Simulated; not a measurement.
Geometry relaxation, with input and output: CeThO4

CeThO4 (P4/mmm, 6 atoms in the cell), computed with DFT PBE, scalar-relativistic, plane waves, PAW, no spin polarisation.

The structure derives from a Materials Project entry. It belongs to a series of runs on one base structure; here: volume 14.198 Å³/atom. Figures and captions count atoms from 1; the log counts them from 0 in places.

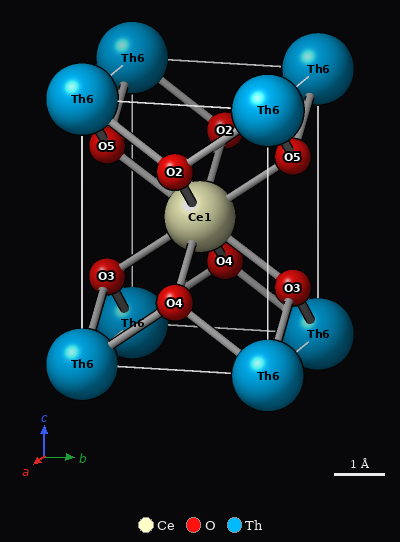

**Figure 1.** The starting structure (ball-and-stick view of the cell of the calculation, seen slightly off an axis; atoms are numbered from 1 in the order of the input). Near neighbours in the crystal (not all of them lie inside the picture): Ce has 8 O at 2.39 Å; O has 2 Ce at 2.39 Å and 2 Th at 2.41 Å; Th has 8 O at 2.41 Å.

Input:
```yaml
crystal:
  lattice:
    - [3.9207346159, 0.0, 0.0]
    - [0.0, 3.9207346159, 0.0]
    - [0.0, 0.0, 5.5417674992]
  atoms:
    - { symbol: Ce, position: [0.5, 0.5, 0.5] }
    - { symbol: O, position: [0.0, 0.5, 0.7466544129] }
    - { symbol: O, position: [0.5, 0.0, 0.2533455871] }
    - { symbol: O, position: [0.0, 0.5, 0.2533455871] }
    - { symbol: O, position: [0.5, 0.0, 0.7466544129] }
    - { symbol: Th, position: [0.0, 0.0, 0.0] }
basis:
  ecutwfc: 420
  ecutrho_ratio: 4
kpoints:
  mp_grid: { grid: [6, 6, 4] }
hamiltonian:
  xc: pbe
scf:
  occupations: { method: gaussian, width: 0.05 }
output:
  forces: true
  stress: true
  eigenvalues: true
relax:
  f_tol: 0.01
  max_steps: 40
  cell: { stress_tol: 0.1, fix: [volume] }
```

Launched with:
```bash
dft run input.yaml --threads 8 --pin off --max-ram 12288MiB --backend cpu --events-out ev --progress --plain --runs-dir out
```

Log:
```
band count auto-derived: 34 (N_el = 48.0; filled up to band 24; 30 by the electrons, moments and atoms)
Engine: dft, aarch64-unknown-linux-gnu
Pseudopotentials: kind: paw
Pseudopotential: Ce, paw, valence charge 12, recommended cutoff 420 eV (normal), Ce.paw
Pseudopotential: O, paw, valence charge 6, recommended cutoff 420 eV (normal), O.paw
Pseudopotential: Th, paw, valence charge 12, recommended cutoff 420 eV (normal), Th.paw
Functional definition: PBE
  parameter kappa = 0.804
  parameter beta = 0.06672455060314922
  exchange = pbe_x(kappa = kappa, mu = beta*pi^2/3)
  correlation = pbe_c(beta = beta)
Crystal: 6 atoms, lattice volume = 85.189 Å³
Basis set: ecut = 420 eV, 1675 PW (Γ), exchange–correlation on 54×54×80 points (8 copies of the dense FFT grid, shifted against one another)
Bands: 34, of which v1, the nominal top of the filled ones, is band 24 counted from 1 (23 counted from 0)
Symmetry: 16 space group operations
Space group: P4/mmm (ITA 123), of the structure as read, at distance tolerance 4.4e-5 Å
k-points: 30 of 144
Non-local potential: Ce, projectors of the file, l = 0: 3, l = 1: 2, l = 2: 2, l = 3: 3
Non-local potential: O, projectors of the file, l = 0: 2, l = 1: 2, l = 2: 1
Non-local potential: Th, projectors of the file, l = 0: 3, l = 1: 2, l = 2: 2, l = 3: 3
PAW form: soft (Blöchl's): semilocal exchange-correlation on the pseudo side does not see the compensation charge
PAW one-centre angular grid: Ce, 590 points (default); XC on 64 Gauss nodes
PAW one-centre angular grid: O, 110 points (default); XC on 64 Gauss nodes
PAW one-centre angular grid: Th, 590 points (default); XC on 64 Gauss nodes
Initial density: superposition of atomic densities (neutral atoms: chi_scale 0, normalization atom), corrected by the library's trained network
Initial wavefunctions: pseudopotential atomic-orbital guess
Functional: x = pbe(κ = 0.804, μ = 0.2195149727645171), c = pbe(β = 0.06672455060314922)
SCF iter   1: F=—  HF=-22091.028028 eV  |F-HF|=—  |Δ(HF+E_count)|=         —  Δρ=7.50e-3  dr2=5.56e-2  ethr=1.77e-3  ⟨swp⟩=5.5  Hψ=4331  notcnv=0
preconditioner: auto → Resta (q_TF=auto, 2.480 Å⁻¹)  ε∞=6.8  [insulator: Δε(μ)=1.843 eV  Ē_g=11.055 eV  σ=0.050 eV  W_gap=1.00  n_scr=20 (ndim 8)  ℏωp=26.7 eV  f_vac=0.035  D(μ)=0.00/eV (n_scr^D=0)  ε∞_Penn≈6.8]
SCF iter   2: F=—  HF=-22091.036015 eV  |F-HF|=—  |Δ(HF+E_count)|=   7.99e-3  Δρ=1.07e-2  dr2=1.20e-1  ethr=1.16e-4  ⟨swp⟩=2.9  Hψ=2316  notcnv=0  defer=86
SCF iter   3: F=—  HF=-22091.025629 eV  |F-HF|=—  |Δ(HF+E_count)|=   1.04e-2  Δρ=1.90e-3  dr2=2.18e-3  ethr=1.16e-4  ⟨swp⟩=3.3  Hψ=1740  notcnv=0  defer=86
SCF iter   4: F=—  HF=-22091.026839 eV  |F-HF|=—  |Δ(HF+E_count)|=   1.21e-3  Δρ=8.73e-4  dr2=6.92e-4  ethr=4.54e-6  ⟨swp⟩=2.1  Hψ=1522  notcnv=0  defer=86
SCF iter   5: F=—  HF=-22091.026858 eV  |F-HF|=—  |Δ(HF+E_count)|=   1.85e-5  Δρ=2.73e-4  dr2=8.19e-5  ethr=1.44e-6  ⟨swp⟩=1.2  Hψ=956  notcnv=0  defer=86
SCF iter   6: F=—  HF=-22091.026826 eV  |F-HF|=—  |Δ(HF+E_count)|=   3.14e-5  Δρ=2.02e-4  dr2=4.34e-5  ethr=1.71e-7  ⟨swp⟩=2.5  Hψ=1578  notcnv=0  defer=86
SCF iter   7: F=—  HF=-22091.026823 eV  |F-HF|=—  |Δ(HF+E_count)|=   2.84e-6  Δρ=5.47e-5  dr2=3.36e-6  ethr=9.04e-8  ⟨swp⟩=1.0  Hψ=930  notcnv=0  defer=86
SCF iter   8: F=-22091.026823 eV  HF=-22091.026823 eV  |F-HF|=1.61e-9  |Δ(HF+E_count)|=   4.14e-8  Δρ=6.65e-6  dr2=5.94e-8  ethr=2.08e-10  ⟨swp⟩=9.8  Hψ=4868  notcnv=0
SCF 1 converged in 8 iterations: F = -22091.026823 eV  dr2 = 5.94e-8
  greatest PAW one-centre occupation: 0.987 electrons in one spin orbital (limit 2), on the Ce atom at site 0 (counted from 0), in its partial waves of l = 0
relax step   1: F+E_penalty+E_count = -22091.02682333 eV  Δ(F+E_penalty+E_count) = +0.000e0 eV  max|allowed force component| = 3.828e-2 eV/Å  Δτ_max = 0.0000 Å  P = +0.035 GPa  Ω = 85.189 Å³  fix = [volume]  reactions: volume +0.035 GPa  (8 SCF iters, dr2 threshold 1.00e-7 eV, accepted)
Initial density: handed on by an earlier stage of this run
Initial wavefunctions: those handed on with the density
iter 1 solved again at ethr=4.35e-7 eV; its pass at ethr=3.10e-3 eV (dr2=2.09e-4 eV) is discarded
SCF iter   1: F=—  HF=-22091.026505 eV  |F-HF|=—  |Δ(HF+E_count)|=         —  Δρ=3.86e-4  dr2=2.10e-4  ethr=4.35e-7  ⟨swp⟩=1.5  Hψ=4745  notcnv=0
preconditioner: auto → Resta (q_TF=auto, 2.480 Å⁻¹)  ε∞=6.9  [insulator: Δε(μ)=1.675 eV  Ē_g=10.969 eV  σ=0.050 eV  W_gap=1.00  n_scr=20 (ndim 8)  ℏωp=26.7 eV  f_vac=0.037  D(μ)=0.00/eV (n_scr^D=0)  ε∞_Penn≈6.9]
SCF iter   2: F=—  HF=-22091.026471 eV  |F-HF|=—  |Δ(HF+E_count)|=   3.42e-5  Δρ=2.70e-4  dr2=4.83e-5  ethr=4.35e-7  ⟨swp⟩=2.3  Hψ=1333  notcnv=0
SCF iter   3: F=—  HF=-22091.026430 eV  |F-HF|=—  |Δ(HF+E_count)|=   4.09e-5  Δρ=2.73e-4  dr2=9.68e-5  ethr=1.01e-7  ⟨swp⟩=2.0  Hψ=1703  notcnv=0
SCF iter   4: F=—  HF=-22091.026420 eV  |F-HF|=—  |Δ(HF+E_count)|=   9.67e-6  Δρ=5.75e-5  dr2=2.29e-6  ethr=1.01e-7  ⟨swp⟩=2.1  Hψ=1274  notcnv=0
SCF iter   5: F=—  HF=-22091.026420 eV  |F-HF|=—  |Δ(HF+E_count)|=   3.26e-7  Δρ=1.49e-5  dr2=1.88e-7  ethr=4.77e-9  ⟨swp⟩=2.0  Hψ=1396  notcnv=0
SCF iter   6: F=-22091.026420 eV  HF=-22091.026420 eV  |F-HF|=1.23e-9  |Δ(HF+E_count)|=   4.29e-9  Δρ=3.23e-6  dr2=9.10e-9  ethr=1.91e-10  ⟨swp⟩=6.7  Hψ=4222  notcnv=0
SCF 2 converged in 6 iterations: F = -22091.026420 eV  dr2 = 9.10e-9
relax step   2: F+E_penalty+E_count = -22091.02642001 eV  Δ(F+E_penalty+E_count) = +4.033e-4 eV  max|allowed force component| = 7.251e-2 eV/Å  Δτ_max = 0.0059 Å  P = -0.041 GPa  Ω = 85.189 Å³  energy of the carried Pulay correction = -1.931e-16 eV  fix = [volume]  (6 SCF iters, dr2 threshold 9.16e-8 eV, rejected (line search))
iter 1 solved again at ethr=1.88e-7 eV; its pass at ethr=3.10e-3 eV (dr2=9.02e-5 eV) is discarded
SCF iter   1: F=—  HF=-22091.027046 eV  |F-HF|=—  |Δ(HF+E_count)|=         —  Δρ=2.53e-4  dr2=9.14e-5  ethr=1.88e-7  ⟨swp⟩=1.4  Hψ=4701  notcnv=0
preconditioner: auto → Resta (q_TF=auto, 2.480 Å⁻¹)  ε∞=6.9  [insulator: Δε(μ)=1.673 eV  Ē_g=10.964 eV  σ=0.050 eV  W_gap=1.00  n_scr=20 (ndim 8)  ℏωp=26.7 eV  f_vac=0.037  D(μ)=0.00/eV (n_scr^D=0)  ε∞_Penn≈6.9]
SCF iter   2: F=—  HF=-22091.026980 eV  |F-HF|=—  |Δ(HF+E_count)|=   6.64e-5  Δρ=1.84e-4  dr2=2.22e-5  ethr=1.88e-7  ⟨swp⟩=2.2  Hψ=1327  notcnv=0
SCF iter   3: F=—  HF=-22091.026979 eV  |F-HF|=—  |Δ(HF+E_count)|=   5.20e-7  Δρ=1.86e-4  dr2=4.47e-5  ethr=4.62e-8  ⟨swp⟩=2.0  Hψ=1704  notcnv=0
SCF iter   4: F=—  HF=-22091.026980 eV  |F-HF|=—  |Δ(HF+E_count)|=   8.51e-7  Δρ=3.26e-5  dr2=5.99e-7  ethr=4.62e-8  ⟨swp⟩=2.4  Hψ=1297  notcnv=0
SCF iter   5: F=—  HF=-22091.026980 eV  |F-HF|=—  |Δ(HF+E_count)|=   5.68e-7  Δρ=1.07e-5  dr2=8.41e-8  ethr=1.25e-9  ⟨swp⟩=2.3  Hψ=1627  notcnv=0
SCF iter   6: F=—  HF=-22091.026980 eV  |F-HF|=—  |Δ(HF+E_count)|=  8.91e-10  Δρ=1.86e-6  dr2=3.07e-9  ethr=1.75e-10  ⟨swp⟩=2.2  Hψ=1583  notcnv=0
SCF iter   7: F=-22091.026980 eV  HF=-22091.026980 eV  |F-HF|=1.71e-10  |Δ(HF+E_count)|=   2.11e-9  Δρ=3.92e-7  dr2=1.77e-10  ethr=1.00e-12  ⟨swp⟩=4.1  Hψ=4477  notcnv=0
SCF 3 converged in 7 iterations: F = -22091.026980 eV  dr2 = 1.77e-10
relax step   3: F+E_penalty+E_count = -22091.02697952 eV  Δ(F+E_penalty+E_count) = -1.562e-4 eV  max|allowed force component| = 2.470e-5 eV/Å  Δτ_max = 0.0020 Å  P = +0.008 GPa  Ω = 85.189 Å³  fix = [volume]  reactions: volume +0.008 GPa  (7 SCF iters, accepted)
Initial wavefunctions: pseudopotential atomic-orbital guess (no wavefunctions were taken with the density)
iter 1 solved again at ethr=9.26e-8 eV; its pass at ethr=3.10e-3 eV (dr2=4.45e-5 eV) is discarded
SCF iter   1: F=—  HF=-22091.027042 eV  |F-HF|=—  |Δ(HF+E_count)|=         —  Δρ=2.60e-6  dr2=1.96e-9  ethr=9.26e-8  ⟨swp⟩=3.3  Hψ=7334  notcnv=0
eigensolver tolerance schedule: the retry pair's looser diagonalisation over-reported the residual by 22687.22 of it (diagonalisation noise at 2.11 of the residual, at the tolerance the schedule requests for it); recorded, not acted on — ethr = c·dr2/N_el stays at c = 1.0e-1
preconditioner: auto → Resta (q_TF=auto, 2.480 Å⁻¹)  ε∞=6.9  [insulator: Δε(μ)=1.670 eV  Ē_g=10.964 eV  σ=0.050 eV  W_gap=1.00  n_scr=20 (ndim 8)  ℏωp=26.7 eV  f_vac=0.037  D(μ)=0.00/eV (n_scr^D=0)  ε∞_Penn≈6.9]
SCF iter   2: F=—  HF=-22091.026990 eV  |F-HF|=—  |Δ(HF+E_count)|=   5.21e-5  Δρ=1.53e-6  dr2=9.68e-10  ethr=4.08e-12  ⟨swp⟩=4.1  Hψ=2936  notcnv=0
SCF iter   3: F=-22091.026990 eV  HF=-22091.026990 eV  |F-HF|=3.38e-10  |Δ(HF+E_count)|=  1.75e-10  Δρ=8.75e-7  dr2=2.35e-10  ethr=1.00e-12  ⟨swp⟩=6.3  Hψ=4545  notcnv=0
SCF 4 converged in 3 iterations: F = -22091.026990 eV  dr2 = 2.35e-10
relax step   4: F+E_penalty+E_count = -22091.02698955 eV  Δ(F+E_penalty+E_count) = -1.004e-5 eV  max|allowed force component| = 2.824e-5 eV/Å  Δτ_max = 0.0000 Å  P = +0.008 GPa  Ω = 85.189 Å³  fix = [volume]  reactions: volume +0.008 GPa  stress off target by 3.92e-3 GPa on what of the cell is left free  SCF on the basis re-selected at this cell (its energy is not comparable with the rows above)  (3 SCF iters)
```

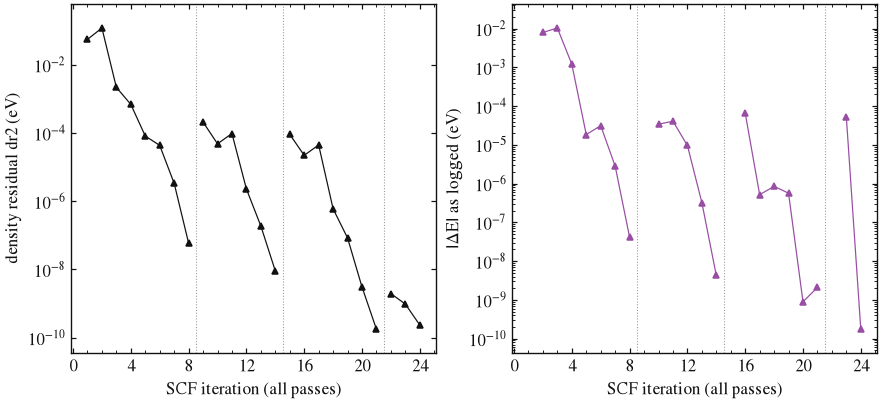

**Figure 2.** Convergence of the self-consistent field: density residual dr2 and size of the energy change against the SCF iteration. The dotted lines part the SCF passes of the relaxation: geometry steps, rejected trials and re-solves on a re-selected basis. The passes take 8, 6, 7 and 3 iterations.

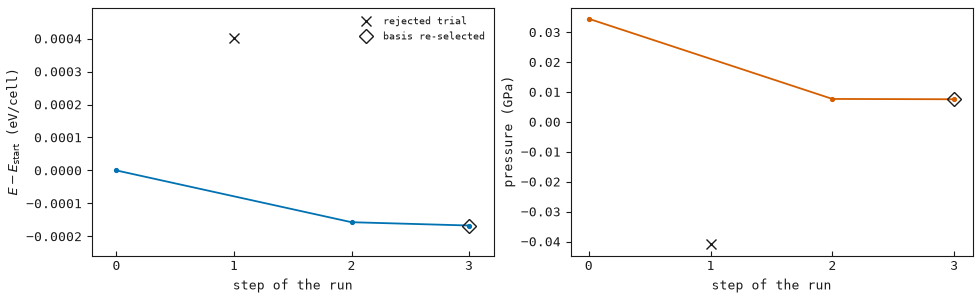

**Figure 3.** Progress of the relaxation, step by step (the first geometry is step 0 here and step 1 in the log). The energy falls by 0.2 meV per cell of the calculation in 2 geometry steps. Largest force component: 0.038 eV/Å at the start, under 0.0001 eV/Å at the end. Pressure: 0.03 GPa at the start and 0.01 GPa at the end. The line search rejected the trial step at point 1 (counted from 0) and went back. The atoms keep their places (all moves are under 0.005 Å). The cell stays as it was. The space group stays P4/mmm (No. 123). A last SCF at the same geometry on a re-selected plane-wave basis shifts the energy by next to nothing (0.0 meV per cell of the calculation). (Atoms are counted from 1 in the order of the input.)

```
basis re-selected at this cell: Δ(F+E_penalty+E_count) = -1.004e-5 eV, ΔP = -0.000 GPa vs the last step (what re-selecting the basis moved, of the pressure what is left beyond the Pulay correction that the steps carried, after the strain that the cell walked since its last selection, with what the two solves' SCF thresholds leave and, on support functions, any second-order correction that the steps lacked; it is no measure of the basis error at this ecutwfc). This SCF's stress stands 3.92e-3 GPa from its target on what of the cell is left free (relax.cell.stress_tol is 1.00e-1 GPa) and its largest allowed force component is 2.82e-5 eV/Å (relax.f_tol is 1.00e-2 eV/Å): within both
SCF converged after 3 iterations
Free energy (F): -22091.026990 eV
Harris-Foulkes:  -22091.026990 eV  (|F-HF|=3.38e-10)
Internal energy: -22091.026990 eV  (E = F + TS)
E sigma→0 (E₀):  -22091.026990 eV
Fermi energy:    12.017017 eV
--- Per-component energies (eV) ---
  E_band       = 51.286130
  E_kinetic    = 1317.610886
  E_local      = -1910.501786  (includes V_loc(G=0)·N_el)
  E_nonlocal   = 286.539769
  E_hartree    = 659.714229
  E_xc         = -918.159724
  E_vxc        = -815.631002  (∫ρ·V_xc dr)
  E_paw        = -18150.578746  (= ΣΔE_a)
  E_vpaw       = -146.170144  (= ΣTr[D̂ρ^β])
  E_aug_tail   = 0.009684  (compensation charges beyond the density's cutoff)
  E_ewald      = -3375.661302
  E_smearing   = -0.000000  (= −TS)
  E_closure    = 0.000000  (closes the sum)
  Σ components = -22091.026990   (vs F -22091.026990, Δ=0.00e0)
--- Forces (eV/Å), atoms counted from 1 ---
  atom   1  Ce     0.00000000     0.00000000     0.00000000
  atom   2  O      0.00000000     0.00000000    -0.00002824
  atom   3  O      0.00000000     0.00000000     0.00002824
  atom   4  O      0.00000000     0.00000000     0.00002824
  atom   5  O      0.00000000     0.00000000    -0.00002824
  atom   6  Th     0.00000000     0.00000000     0.00000000
  max |Σ_I F_I| component: 3.16e-30 eV/Å
--- Stress (GPa, compression-positive) ---
        0.005627       0.000000       0.000000
        0.000000       0.005627       0.000000
        0.000000       0.000000       0.011514
  P = ⅓ Tr σ = 0.0076 GPa (0.076 kbar)
--- Band table (eV; the first three rows and the last of 30) ---
  k-point 0: bands = ["-25.1468", "-21.4077", "-7.4665", "-5.3180", "-4.9986", "-4.3502", "-4.1260", "-4.1260", "-3.4161", "-3.1041", "-3.1041", "-0.3027", "7.1289", "7.3332", "7.3389", "7.3389", "9.9367", "9.9367", "10.2402", "10.2402", "10.4320", "10.4424", "10.4424", "10.4450", "12.9619", "13.1643", "13.1643", "13.3468", "13.3468", "13.3538", "13.6136", "16.4183", "16.7954", "17.0711"]
  k-point 1: bands = ["-25.1461", "-21.4095", "-7.2628", "-5.8684", "-4.9127", "-4.4547", "-4.0890", "-4.0890", "-3.1538", "-3.1538", "-2.8064", "-0.6089", "7.5324", "7.5811", "7.5811", "7.7288", "9.1564", "9.1564", "9.8280", "9.9015", "10.5423", "10.5423", "10.7194", "10.7194", "12.9610", "13.1422", "13.1422", "13.2667", "13.3933", "13.3933", "13.5182", "16.5482", "16.7039", "17.1578"]
  k-point 2: bands = ["-25.1454", "-21.4114", "-6.7276", "-6.6427", "-4.7099", "-4.6759", "-4.0479", "-4.0479", "-3.2076", "-3.2076", "-2.1201", "-1.0977", "8.1686", "8.1686", "8.3235", "8.3235", "8.5392", "8.6248", "8.7077", "8.7874", "10.7028", "10.7028", "10.8389", "10.8389", "12.9600", "13.1213", "13.1213", "13.2087", "13.4455", "13.4455", "13.4471", "16.4327", "17.0960", "17.0960"]
  k-point 29: bands = ["-25.0642", "-21.3067", "-6.7272", "-6.7272", "-6.6504", "-6.6504", "-4.3288", "-3.5386", "-2.1249", "-2.1249", "-1.3039", "-1.3039", "7.9797", "8.1165", "8.6557", "9.1636", "9.8549", "9.8549", "10.2184", "10.2184", "10.3086", "10.3138", "10.3422", "10.3744", "12.8516", "12.9766", "12.9766", "13.2066", "13.2066", "13.2180", "13.9257", "15.8402", "16.7900", "16.7900"]
--- Relaxed structure (3 steps of the walk, 2 accepted, 1 SCFs on fresh bases) ---
  F+E_penalty+E_count = -22091.02698955 eV   max|allowed force component| = 2.824e-5 eV/Å   (the final SCF, on the basis selected at the relaxed cell)
  cell:  # Å, volume = 85.1889 Å³
    - [3.920816973968684, -1.3407163261553719e-36, 0.0]
    - [-1.3407163261553719e-36, 3.920816973968684, 0.0]
    - [0.0, 0.0, 5.541534688294596]
  atoms:
    - { symbol: Ce, position: [0.5, 0.5, 0.49999999999999994] }
    - { symbol: O, position: [-9.993827398699442e-40, 0.5, 0.7462871427512323] }
    - { symbol: O, position: [0.5, 1.8738426372558974e-40, 0.25371285724876746] }
    - { symbol: O, position: [-2.4984568496748082e-39, 0.5, 0.25371285724876746] }
    - { symbol: O, position: [0.5, 1.8738426372558974e-40, 0.7462871427512323] }
    - { symbol: Th, position: [-1.7489197947723498e-39, 1.8738426372560894e-40, 0.0] }
```

Trajectory as extended XYZ (Å, eV, eV/Å), 4 frames, from step=1 to step=4:
```
6
Lattice="3.9207 0.0000 0.0000 0.0000 3.9207 0.0000 0.0000 0.0000 5.5418" Properties=species:S:1:pos:R:3:forces:R:3 step=1 energy=-22091.02682 pressure_GPa=0.03
Ce    1.9604    1.9604    2.7709    0.0000   0.0000   0.0000
O     0.0000    1.9604    4.1378    0.0000   0.0000  -0.0383
O     1.9604    0.0000    1.4040    0.0000   0.0000   0.0383
O     0.0000    1.9604    1.4040    0.0000   0.0000   0.0383
O     1.9604    0.0000    4.1378    0.0000   0.0000  -0.0383
Th    0.0000    0.0000    0.0000    0.0000   0.0000   0.0000
6
Lattice="3.9209 0.0000 0.0000 0.0000 3.9209 0.0000 0.0000 0.0000 5.5412" Properties=species:S:1:pos:R:3:forces:R:3 step=2 energy=-22091.02642 pressure_GPa=-0.04 accepted=F
Ce    1.9605    1.9605    2.7706    0.0000   0.0000   0.0000
O     0.0000    1.9605    4.1315    0.0000   0.0000   0.0725
O     1.9605    0.0000    1.4097    0.0000   0.0000  -0.0725
O     0.0000    1.9605    1.4097    0.0000   0.0000  -0.0725
O     1.9605    0.0000    4.1315    0.0000   0.0000   0.0725
Th    0.0000    0.0000    0.0000    0.0000   0.0000   0.0000
6
Lattice="3.9208 0.0000 0.0000 0.0000 3.9208 0.0000 0.0000 0.0000 5.5415" Properties=species:S:1:pos:R:3:forces:R:3 step=3 energy=-22091.02698 pressure_GPa=0.01
Ce    1.9604    1.9604    2.7708    0.0000   0.0000   0.0000
O     0.0000    1.9604    4.1356    0.0000   0.0000   0.0000
O     1.9604    0.0000    1.4060    0.0000   0.0000   0.0000
O     0.0000    1.9604    1.4060    0.0000   0.0000   0.0000
O     1.9604    0.0000    4.1356    0.0000   0.0000   0.0000
Th    0.0000    0.0000    0.0000    0.0000   0.0000   0.0000
6
Lattice="3.9208 0.0000 0.0000 0.0000 3.9208 0.0000 0.0000 0.0000 5.5415" Properties=species:S:1:pos:R:3:forces:R:3 step=4 energy=-22091.02699 pressure_GPa=0.01
Ce    1.9604    1.9604    2.7708    0.0000   0.0000   0.0000
O     0.0000    1.9604    4.1356    0.0000   0.0000   0.0000
O     1.9604    0.0000    1.4060    0.0000   0.0000   0.0000
O     0.0000    1.9604    1.4060    0.0000   0.0000   0.0000
O     1.9604    0.0000    4.1356    0.0000   0.0000   0.0000
Th    0.0000    0.0000    0.0000    0.0000   0.0000   0.0000
```

Results in brief:

- outcome: converged
- space group (tolerance 0.01 Å): P4/mmm (123)
- electrons treated: 48
- free energy: −22091.0270 eV
- Fermi energy: 12.017 eV
- gap on the k-point mesh: 1.67 eV
- pressure: 0.01 GPa
- final volume: 85.19 Å³
- largest force (length of the vector) at the end: under 0.001 eV/Å
- final cell: a = 3.921 Å, b = 3.921 Å, c = 5.542 Å, α = 90.00°, β = 90.00°, γ = 90.00°
- hardware: 8 threads of Arm Neoverse V1, 24 GiB of memory available, shared host
- wall time: 4.1 s (CPU time 27 s)
- peak memory: 0.57 GiB

Remarks:

Spin–orbit coupling is left out, which matters for Th.
